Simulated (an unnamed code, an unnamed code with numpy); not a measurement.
# AlGaN2: photoexcited carriers and the lattice, part 2 of 2

Wanted: the softening of AlGaN2 under strong photoexcitation. The cell was relaxed beforehand at this level; its volume lies 2.5 % under that of the starting entry.

unnamed code; DFT LDA, scalar-relativistic, plane waves, PAW.

So far. Step 3 (Ground state, excited electrons 0 e/cell): At this level the gap is 3.05 eV on the k-mesh of the self-consistent run, which can miss the band edges. The relaxed cell has a = 3.115, c = 4.384 Å (conventional setting).

### 7. Self-consistent run, excited carriers

File input.yaml:

```yaml
crystal:
  lattice:
    - [3.1152864393, 0.0, 0.0]
    - [0.0, 3.1152864393, 0.0]
    - [0.0, 0.0, 4.3843304004]
  atoms:
    - { symbol: Al, position: [0.5, 0.5, 0.5] }
    - { symbol: Ga, position: [0.0, 0.0, 0.0] }
    - { symbol: "N", position: [0.5, 0.0, 0.7400513332] }
    - { symbol: "N", position: [0.0, 0.5, 0.2599486668] }
kpoints:
  mp_grid: { grid: [12, 12, 8] }
hamiltonian:
  xc: lda
scf:
  occupations: { method: fermi_dirac, width: 0.1, conduction_electrons: 0.24 }
  n_extra_bands: 10
output:
  forces: true
  stress: true
  eigenvalues: true
  populations: true
```

On the command line:

```console
$ dft run input.yaml --threads 4 --pin off --max-ram 8192MiB --backend cpu --events-out ev --progress --plain --runs-dir out
```

Numbers of over 12 decimals in the logs are rounded to 6 here.

The program printed:

```text
[...]
Crystal: 4 atoms, lattice volume = 42.550 Å³
Basis set: ecut = 420 eV, 847 PW (Γ)
Bands: 24, of which v1, the nominal top of the filled ones, is band 13 counted from 1 (12 counted from 0)
Symmetry: 8 space group operations
[...]
k-points: 140 of 1152 (time reversal used)
[...]
k-point 2: bands = [... 9 lower, 6.1546, 6.9844, 7.8658, 7.8658, 12.3503, 12.8589, 16.2904, 18.6091, ... 7 higher]
  k-point 139: bands = [... 9 lower, 4.1939, 4.9608, 4.9813, 4.9813, 14.5255, 14.5255, 17.3238, 19.2482, ... 7 higher]
--- Löwdin populations: 4 sites ---
  site symbol       q [e]
     0     Al      1.9432
     1     Ga     12.3271
     2      N      5.8090
     3      N      5.8090
  spilling = 0.004294 (of n_electrons = 26.000000)
[key lines of the parts left out:]
SCF converged after 9 iterations
Free energy (F): -4970.923790 eV
Fermi energy:    10.318323 (holes 7.998704, electrons 12.637942) eV
P = ⅓ Tr σ = 2.7360 GPa (27.360 kbar)
```

Wall time 3.7 s (4 threads of Arm Neoverse V2, shared host); peak memory 0.44 GiB.

### 8. Phonons, excited electrons 0.24 e/cell

input.yaml, as its differences from that of step 7:

```diff
@@ -18,5 +18,5 @@
 output:
-  forces: true
-  stress: true
   eigenvalues: true
-  populations: true
+phonons:
+  method: fd
+  supercell: [1, 1, 1]
```

The program printed:

```text
[...]
Crystal: 4 atoms, lattice volume = 42.550 Å³
Basis set: ecut = 420 eV, 847 PW (Γ)
Bands: 24, of which v1, the nominal top of the filled ones, is band 13 counted from 1 (12 counted from 0)
Symmetry: 8 space group operations
k-points: 140 of 1152 (time reversal used)
[...]
k-point 2: bands = [... 9 lower, 6.1546, 6.9843, 7.8658, 7.8658, 12.3503, 12.8589, 16.2904, 18.6091, ... 7 higher]
  k-point 139: bands = [... 9 lower, 4.1938, 4.9608, 4.9813, 4.9813, 14.5255, 14.5255, 17.3238, 19.2482, ... 7 higher]
[...]
ASR residual: 4.471e-4 → 0.000e0 eV/Å²; symmetrization residual: 2.709e-4 eV/Å²
  largest component of a force at the reference: 4.1e-2 eV/Å
  ASR residual per site (eV/Å²): 3.15e-4 2.76e-4 4.47e-4 4.47e-4
[...]
[key lines of the parts left out:]
SCF converged after 12 iterations
Free energy (F): -4970.923790 eV
Fermi energy:    10.318309 (holes 7.998686, electrons 12.637932) eV
```

The job ended after 38 s (4 threads; peak memory 0.66 GiB; 2.4 min of CPU time).

### 9. Self-consistent run, excited carriers

input.yaml, the sections that differ from step 8:

```yaml
scf:
  occupations: { method: fermi_dirac, width: 0.1, conduction_electrons: 0.6 }
  n_extra_bands: 10
output:
  forces: true
  stress: true
  eigenvalues: true
  populations: true
# crystal, kpoints, hamiltonian: as in step 8
# phonons: removed
```

The program printed:

```text
[...]
Crystal: 4 atoms, lattice volume = 42.550 Å³
Basis set: ecut = 420 eV, 847 PW (Γ)
Bands: 24, of which v1, the nominal top of the filled ones, is band 13 counted from 1 (12 counted from 0)
Symmetry: 8 space group operations
[...]
k-points: 140 of 1152 (time reversal used)
[...]
k-point 2: bands = [... 9 lower, 5.9748, 6.8013, 7.6537, 7.6537, 12.3010, 12.7759, 16.2505, 18.5708, ... 7 higher]
  k-point 139: bands = [... 9 lower, 4.0448, 4.8156, 4.8519, 4.8519, 14.4574, 14.4574, 17.1709, 19.1593, ... 7 higher]
--- Löwdin populations: 4 sites ---
  site symbol       q [e]
     0     Al      1.9858
     1     Ga     12.3612
     2      N      5.7575
     3      N      5.7575
  spilling = 0.005301 (of n_electrons = 26.000000)
[key lines of the parts left out:]
SCF converged after 9 iterations
Free energy (F): -4969.063835 eV
Fermi energy:    10.373531 (holes 7.569778, electrons 13.177283) eV
P = ⅓ Tr σ = 7.9051 GPa (79.051 kbar)
```

The job ended after 3.8 s (4 threads; peak memory 0.43 GiB).

### 10. Phonons, excited electrons 0.6 e/cell

input.yaml, as its differences from that of step 9:

```diff
@@ -18,5 +18,5 @@
 output:
-  forces: true
-  stress: true
   eigenvalues: true
-  populations: true
+phonons:
+  method: fd
+  supercell: [1, 1, 1]
```

The program printed:

```text
[...]
Crystal: 4 atoms, lattice volume = 42.550 Å³
Basis set: ecut = 420 eV, 847 PW (Γ)
Bands: 24, of which v1, the nominal top of the filled ones, is band 13 counted from 1 (12 counted from 0)
Symmetry: 8 space group operations
k-points: 140 of 1152 (time reversal used)
[...]
k-point 2: bands = [... 9 lower, 5.9748, 6.8013, 7.6536, 7.6536, 12.3010, 12.7759, 16.2506, 18.5707, ... 7 higher]
  k-point 139: bands = [... 9 lower, 4.0447, 4.8156, 4.8519, 4.8519, 14.4574, 14.4574, 17.1708, 19.1594, ... 7 higher]
[...]
ASR residual: 3.187e-4 → 0.000e0 eV/Å²; symmetrization residual: 2.490e-4 eV/Å²
  largest component of a force at the reference: 1.7e-2 eV/Å
  ASR residual per site (eV/Å²): 3.00e-4 2.57e-4 3.19e-4 3.19e-4
[...]
[key lines of the parts left out:]
SCF converged after 12 iterations
Free energy (F): -4969.063835 eV
Fermi energy:    10.373520 (holes 7.569761, electrons 13.177280) eV
```

It took 38 s on 4 threads; peak memory 0.66 GiB.

### 11. The series

This step: DFT LDA, scalar-relativistic, plane waves, PAW (unnamed code with numpy post-processing).

At the cell of the ground state; adiabatic phonons, no LO-TO term. Series, by row:

```tsv
x electrons a cell held in the conduction bands (e/cell)	carriers (cm^-3)	pressure change (GPa)	gap between the band sets (eV)	Fermi level - valence top (eV)	largest force component (eV/Å)	highest Γ mode (cm⁻¹)	lowest optical Γ mode (cm⁻¹)	lowest mode off Γ (cm⁻¹)
0	0	0.001	3.055	-	5.00e-4	704.2	258.4	-
0.08	1.88e21	0.924	3.086	-	0.0064	689.2	252.2	-
0.24	5.64e21	2.743	3.147	-	0.0412	672.1	238.5	-
0.6	1.41e22	7.912	3.277	-	0.0173	659.9	197.7	-
```

Table of frequency by x electrons a cell held in the conduction bands:

```tsv
x electrons a cell held in the conduction bands (e/cell)	highest Γ mode (cm⁻¹)	lowest optical Γ mode (cm⁻¹)
0.000	704	258
0.080	689	252
0.240	672	238
0.600	660	198
```

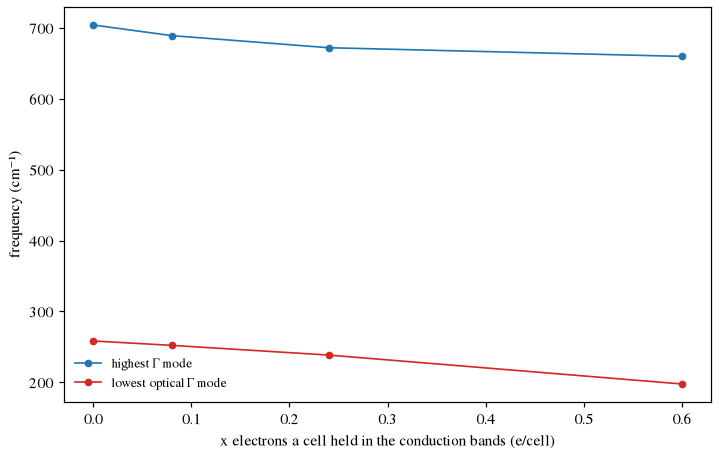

Frequency against x electrons a cell held in the conduction bands.

### 12. Results

| Item | Value |
| --- | --- |
| x electrons a cell held in the conduction bands (e/cell), first and last | 0 and 0.6 |
| carriers (cm^-3), first and last | 0 and 1.41e22 |
| pressure change (GPa), first and last | 0.001 and 7.912 |
| gap between the band sets (eV), first and last | 3.055 and 3.277 |
| largest force component (eV/Å), first and last | 5.00e-4 and 0.0173 |
| highest Γ mode (cm⁻¹), first and last | 704.2 and 659.9 |
| lowest optical Γ mode (cm⁻¹), first and last | 258.4 and 197.7 |

In words: With 0.6 excited electrons a cell the highest zone-centre frequency falls by 6.3 %. The highest zone-centre frequency goes from 704 to 660 cm⁻¹ at the last point. At the last point the carriers raise the mean pressure on the clamped cell by 7.9 GPa. Frequencies are ranked by size, not followed by pattern, so where modes cross a single mode can soften far more than these figures show. In the members of the series only the zone centre was solved for the phonons. The ions stay at their ground-state places. The gap column is the Kohn–Sham value and leaves out the change in screened exchange among the carriers. Electrons and holes keep separate Fermi levels, as after a light pulse and before recombination. Spin–orbit coupling is left out, which can shift and split bands of the heavier elements.

[Launcher and loader lines and one remark on files are left out of these logs.]

[Logs are printed without paths, hosts, clocks, repeated set-up lines and the standing remarks that a program may print on its own settings, such as how far it seeks lower states.]

[Hosts, paths, dates, database ids (printed as entryN), source tags and the programs' standing remarks are cut or masked in the printed files.]
